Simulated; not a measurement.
# NaTaO3 (Pnma): G0W0 under other settings

A base run on NaTaO3 (Pnma), then changed inputs.

Program: an electronic-structure code. Level of theory: G0W0 on LDA, plane waves, PAW. Results are calculated unless marked as measured.

## (1) Set-up

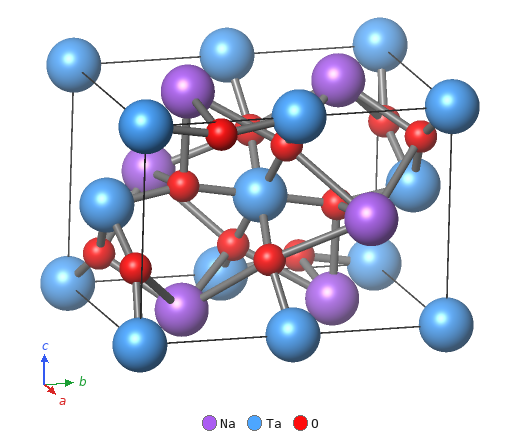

The cell as given, slightly off an axis (sodium purple, tantalum blue, oxygen red). Bonds to atoms that aren't drawn are left out. Some periodic images of atoms are drawn too.

The cell and positions come from the Crystallography Open Database and are kept as given unless a step says otherwise. Spin-orbit coupling is left out unless a step names it. The default PAW set here is soft_2. Its files were made with PBE.

## (2) The base run: 2×2×2 mesh, 161 empty bands, screening to 45 eV

G0W0 replaces the xc potential by the self-energy, built once from these orbitals. Only a window of levels is corrected, while the sums run over the empty bands that the input names.

File input.yaml:

```yaml
crystal:
  lattice:
    - [5.5212, 0.0, 0.0]
    - [0.0, 7.789, 0.0]
    - [0.0, 0.0, 5.4768]
  atoms:
    - { symbol: Na, position: [0.518, 0.25, 0.0023] }
    - { symbol: Na, position: [0.482, 0.75, 0.9977] }
    - { symbol: Na, position: [0.982, 0.75, 0.5023] }
    - { symbol: Na, position: [0.018, 0.25, 0.4977] }
    - { symbol: Ta, position: [0.0, 0.0, 0.0] }
    - { symbol: Ta, position: [0.0, 0.5, 0.0] }
    - { symbol: Ta, position: [0.5, 0.0, 0.5] }
    - { symbol: Ta, position: [0.5, 0.5, 0.5] }
    - { symbol: O, position: [0.9899, 0.25, 0.9384] }
    - { symbol: O, position: [0.0101, 0.75, 0.0616] }
    - { symbol: O, position: [0.5101, 0.75, 0.4384] }
    - { symbol: O, position: [0.4899, 0.25, 0.5616] }
    - { symbol: O, position: [0.2845, 0.031, 0.2143] }
    - { symbol: O, position: [0.7155, 0.531, 0.7857] }
    - { symbol: O, position: [0.2155, 0.969, 0.7143] }
    - { symbol: O, position: [0.7845, 0.469, 0.2857] }
    - { symbol: O, position: [0.7155, 0.969, 0.7857] }
    - { symbol: O, position: [0.2845, 0.469, 0.2143] }
    - { symbol: O, position: [0.7845, 0.031, 0.2857] }
    - { symbol: O, position: [0.2155, 0.531, 0.7143] }
kpoints:
  mp_grid: { grid: [2, 2, 2] }
hamiltonian:
  xc: lda
scf:
  occupations: { method: fixed }
gw:
  n_empty_bands: 161
  ecut_chi: 45
  qp_bands: [v4, c4]
  qp_kpoints: band_edges
  screening: { model: contour_deformation }
```

Started as:

```sh
dft run input.yaml --threads 24 --pin off --max-ram 82944MiB --backend cuda --events-out ev --progress --plain --runs-dir out --devices 1 --max-vram 78GiB
```

Numbers of over 12 decimals in the logs are rounded to 6 here.

Log:

```text
GPUs: using 1 of 1 available (devices: 1).
Engine: dft, aarch64-unknown-linux-gnu
Pseudopotentials: kind: paw
Pseudopotential: Na, paw, valence charge 9, recommended cutoff 420 eV (normal), Na.paw
Pseudopotential: Ta, paw, valence charge 13, recommended cutoff 420 eV (normal), Ta.paw
Pseudopotential: O, paw, valence charge 6, recommended cutoff 420 eV (normal), O.paw
Functional definition: SPW92
  exchange = slater_x
  correlation = pw_c
[...]
Crystal: 20 atoms, lattice volume = 235.528 Å³
Basis set: ecut = 420 eV, 4555 PW (Γ)
Bands: 100, of which v1, the nominal top of the filled ones, is band 80 counted from 1 (79 counted from 0)
Symmetry: 8 space group operations
Space group: Pnma (ITA 62), of the structure as read, at distance tolerance 6.2e-5 Å
k-points: 8
Non-local potential: Na, projectors of the file, l = 0: 3, l = 1: 2, l = 2: 1
Non-local potential: Ta, projectors of the file, l = 0: 3, l = 1: 2, l = 2: 2, l = 3: 1
Non-local potential: O, projectors of the file, l = 0: 2, l = 1: 2, l = 2: 1
PAW form: soft (Blöchl's): semilocal exchange-correlation on the pseudo side does not see the compensation charge
PAW frozen core: Na, regenerated for the run's functional, and the local potential with it (the file was generated under x = pbe(κ = 0.804, μ = 0.219515), c = pbe(β = 0.066725))
PAW frozen core: Ta, regenerated for the run's functional, and the local potential with it (the file was generated under x = pbe(κ = 0.804, μ = 0.219515), c = pbe(β = 0.066725))
PAW frozen core: O, regenerated for the run's functional, and the local potential with it (the file was generated under x = pbe(κ = 0.804, μ = 0.219515), c = pbe(β = 0.066725))
PAW one-centre angular grid: Na, 110 points (default); XC on 64 Gauss nodes
PAW one-centre angular grid: Ta, 590 points (default); XC on 64 Gauss nodes
PAW one-centre angular grid: O, 110 points (default); XC on 64 Gauss nodes
Initial density: superposition of atomic densities (neutral atoms: chi_scale 0, normalization atom), corrected by the library's trained network
Initial wavefunctions: pseudopotential atomic-orbital guess
[...]
Functional: x = slater, c = lda
SCF iter   1: F=—  HF=-51284.005589 eV  |F-HF|=—  |Δ(HF+E_count)|=         —  Δρ=1.86e-2  dr2=7.44e-1  ethr=1.77e-3  ⟨swp⟩=4.6  Hψ=2744  notcnv=0  defer=134
preconditioner: auto → Resta (q_TF=auto, 2.558 Å⁻¹)  ε∞=4.1  [insulator: Δε(μ)=2.254 eV  Ē_g=15.074 eV  n_scr=62 (ndim 8)  ℏωp=26.5 eV  f_vac=0.021  ε∞_Penn≈4.1]
SCF iter   2: F=—  HF=-51283.823895 eV  |F-HF|=—  |Δ(HF+E_count)|=   1.82e-1  Δρ=5.86e-3  dr2=4.02e-2  ethr=4.65e-4  ⟨swp⟩=2.0  Hψ=1271  notcnv=0  defer=134
SCF iter   3: F=—  HF=-51283.812680 eV  |F-HF|=—  |Δ(HF+E_count)|=   1.12e-2  Δρ=2.12e-3  dr2=6.76e-3  ethr=2.52e-5  ⟨swp⟩=2.0  Hψ=1097  notcnv=0  defer=138
SCF iter   4: F=—  HF=-51283.810768 eV  |F-HF|=—  |Δ(HF+E_count)|=   1.91e-3  Δρ=5.42e-4  dr2=5.55e-4  ethr=4.22e-6  ⟨swp⟩=2.2  Hψ=1029  notcnv=0  defer=140
SCF iter   5: F=—  HF=-51283.810664 eV  |F-HF|=—  |Δ(HF+E_count)|=   1.04e-4  Δρ=2.17e-4  dr2=9.86e-5  ethr=3.47e-7  ⟨swp⟩=2.2  Hψ=1122  notcnv=0  defer=100
SCF iter   6: F=—  HF=-51283.810649 eV  |F-HF|=—  |Δ(HF+E_count)|=   1.57e-5  Δρ=7.96e-5  dr2=1.50e-5  ethr=6.16e-8  ⟨swp⟩=2.0  Hψ=1074  notcnv=0  defer=100
SCF iter   7: F=—  HF=-51283.810646 eV  |F-HF|=—  |Δ(HF+E_count)|=   2.16e-6  Δρ=1.83e-5  dr2=9.81e-7  ethr=9.40e-9  ⟨swp⟩=2.1  Hψ=1038  notcnv=0  defer=100
SCF iter   8: F=-51283.810646 eV  HF=-51283.810646 eV  |F-HF|=6.48e-9  |Δ(HF+E_count)|=   2.28e-7  Δρ=2.21e-6  dr2=1.58e-8  ethr=6.25e-11  ⟨swp⟩=10.9  Hψ=3271  notcnv=0
SCF 1 converged in 8 iterations: F = -51283.810646 eV  dr2 = 1.58e-8
[...]
NSCF: frozen V_eff on 8 k-points
[...]
SCF converged after 8 iterations
[...]
0    84     10.2408   -12.9687    -4.4067   -19.0141  0.7929    11.9321    11.8796  root
     1    77      7.0684   -25.6056     5.0544   -20.4601  0.7355     6.9771     6.9773  root
     1    78      7.0684   -25.6056     5.0544   -20.4601  0.7355     6.9771     6.9773  root
     1    79      7.2104   -25.5550     4.9759   -20.5261  0.7375     7.1574     7.1575  root
     1    80      7.2104   -25.5550     4.9759   -20.5261  0.7375     7.1574     7.1575  root
     1    81     11.5365   -14.5195    -4.1587   -20.3236  0.7778    13.2384    13.1819  root
     1    82     11.5365   -14.5195    -4.1587   -20.3236  0.7778    13.2384    13.1819  root
     1    83     11.5655   -14.6885    -4.0971   -20.4261  0.7766    13.2620    13.2060  root
[...]
7    81     11.5375   -14.6029    -4.1507   -20.3941  0.7762    13.2347    13.1779  root
     7    82     11.5375   -14.6029    -4.1507   -20.3941  0.7762    13.2347    13.1779  root
     7    83     11.5375   -14.6029    -4.1507   -20.3941  0.7762    13.2347    13.1779  root
     7    84     11.5375   -14.6029    -4.1507   -20.3941  0.7762    13.2347    13.1779  root
```

Wall time 3 s (1 × NVIDIA GB200 (shared by 2 runs) with 24 threads of Arm Neoverse V2, shared host); peak memory 1.3 GiB; 8.4 s of CPU time.

Numbers from this step:

```
bands summed                                 : 241
RPA ε∞ on this mesh (eigenvalues)            : 5.702, 6.227, 6.516
plane waves in the screening matrix          : 155
q-points in the mesh                         : 8
G0W0 gap on the mesh                         : 4.147 eV
k of the valence top                         : 0, 0, 0
k of the conduction bottom                   : 0, 0, 0
starting gap on the mesh                     : 2.554 eV
Z at the valence top                         : 0.7403
Z at the conduction bottom                   : 0.7955
least direct G0W0 gap on the computed points : 4.147 eV
```

The gap on the mesh goes from 2.55 eV to 4.15 eV, a correction of +1.59 eV. Between the two edge states, bare exchange in place of the xc potential would open the gap by 10.74 eV, and correlation takes back 9.15 eV.

## (3) Variant: static remainder

This step: G0W0 on LDA, plane waves, norm-conserving pseudopotentials.

input.yaml, as its differences from that of step 2:

```diff
@@ -30,2 +30,3 @@
   xc: lda
+  pseudopotentials: { kind: nc }
 scf:
@@ -33,4 +34,4 @@
 gw:
-  n_empty_bands: 161
-  ecut_chi: 45
+  n_empty_bands: 248
+  ecut_chi: 100
   qp_bands: [v4, c4]
@@ -38 +39,2 @@
   screening: { model: contour_deformation }
+  static_remainder: true
```

Log:

```text
Warning: gw takes pair_densities: pseudo, which can misplace gaps by tens of per cent, since gw.static_remainder lacks the terms of the atoms
GPUs: using 1 of 1 available (devices: 1).
[...]
Crystal: 20 atoms, lattice volume = 235.528 Å³
Basis set: ecut = 1197.300995 eV, 22107 PW (Γ)
Bands: 100, of which v1, the nominal top of the filled ones, is band 80 counted from 1 (79 counted from 0)
[... 1 set-up line as in the run before ...]
[...]
k-points: 8
[...]
SCF iter   1: F=—  HF=-17481.231708 eV  |F-HF|=—  |Δ(HF+E_count)|=         —  Δρ=8.10e-2  dr2=9.80e0  ethr=3.10e-3  ⟨swp⟩=4.9  Hψ=2649  notcnv=0  defer=113
[...]
SCF iter   9: F=-17477.015563 eV  HF=-17477.015563 eV  |F-HF|=1.94e-8  |Δ(HF+E_count)|=   7.10e-7  Δρ=6.67e-6  dr2=5.71e-8  ethr=6.25e-11  ⟨swp⟩=11.9  Hψ=4076  notcnv=0
SCF 1 converged in 9 iterations: F = -17477.015563 eV  dr2 = 5.71e-8
[...]
NSCF: frozen V_eff on 8 k-points
[...]
G₀W₀ screening: q 1/8
[... further progress lines ...]
SCF converged after 9 iterations
Free energy (F): -17477.015563 eV
[...]
Internal energy: -17477.015563 eV  (E = F + TS)
E sigma→0 (E₀):  -17477.015563 eV
Fermi energy:    7.413788 eV
[...]
0    84     10.1456    -9.3308    -5.0892   -15.4294  0.7882    11.1719    11.1549  root
     1    77      6.9537   -24.7336     4.7107   -19.2722  0.7272     6.1907     6.2031  root
     1    78      6.9537   -24.7336     4.7107   -19.2722  0.7272     6.1907     6.2031  root
     1    79      7.0970   -24.6948     4.6297   -19.3448  0.7285     6.3657     6.3767  root
     1    80      7.0970   -24.6948     4.6297   -19.3448  0.7285     6.3657     6.3767  root
     1    81     11.4341   -11.0395    -4.8344   -16.8104  0.7710    12.3873    12.3707  root
     1    82     11.4341   -11.0395    -4.8344   -16.8104  0.7710    12.3873    12.3707  root
     1    83     11.4628   -11.2535    -4.7684   -16.9490  0.7696    12.4060    12.3898  root
[...]
7    81     11.4352   -11.1237    -4.8252   -16.8796  0.7694    12.3828    12.3659  root
     7    82     11.4352   -11.1237    -4.8252   -16.8796  0.7694    12.3828    12.3659  root
     7    83     11.4352   -11.1237    -4.8252   -16.8796  0.7694    12.3828    12.3659  root
     7    84     11.4352   -11.1237    -4.8252   -16.8796  0.7694    12.3828    12.3659  root
```

It took 5.1 s on 1 × NVIDIA GB200 (shared by 2 runs) with 24 threads; peak memory 2.9 GiB.

Against the base:

```
              setting         base          variant
                files  default PAW  norm-conserving
          empty bands          161              248
screening cutoff (eV)           45              100
     static remainder            -             true
```

```
                                    quantity  variant   base
                    starting gap on the mesh    2.571  2.554
                        G0W0 gap on the mesh    4.243  4.147
least direct G0W0 gap on the computed points    4.243  4.147
                        Z at the valence top    0.731  0.740
                  Z at the conduction bottom    0.791  0.796
```

## (4) Summary of results

| Quantity | Value |
| --- | --- |
| base | 4.15 eV, 3 s |
| static remainder | 4.24 eV, 5.1 s |

**Reading.** Static remainder: the gap moves by +0.10 eV (the plane-wave cutoff goes from 420 to 1197.3 eV); such settings are too crude to quote. The variant differs from the base in files, empty bands, screening cutoff and static remainder together, so the change can't be laid to one of them. This option needs pseudo pair densities, which the log warns can misplace gaps. All runs here use a coarse mesh and modest cutoffs; they test settings and are not final values. The 2×2×2 mesh is coarse for this cell (its supercell is 11 Å along the shortest edge). The RPA ε∞ on it, from the LDA start, is 5.70, 6.23 and 6.52; such meshes misread the long-range screening, most where the gap is narrow. The many-body steps are scalar-relativistic: spin-orbit coupling is not in them.

[Paths, hosts, dates, memory and timing lines, banners, echoed tables and standing remarks are left out of the program output.]

[Logs are printed without paths, hosts, clocks, repeated set-up lines and the standing remarks that a program may print on its own settings, such as how far it seeks lower states.]

[Runs of the session that timed out or met a known fault of the program may be left out.]

[Cells called generated may have been cut or substituted from an entry of the Crystallography Open Database or the Materials Project.]

[Hosts, paths, dates, database ids (printed as entryN), source tags and the programs' standing remarks are cut or masked in the printed files.]
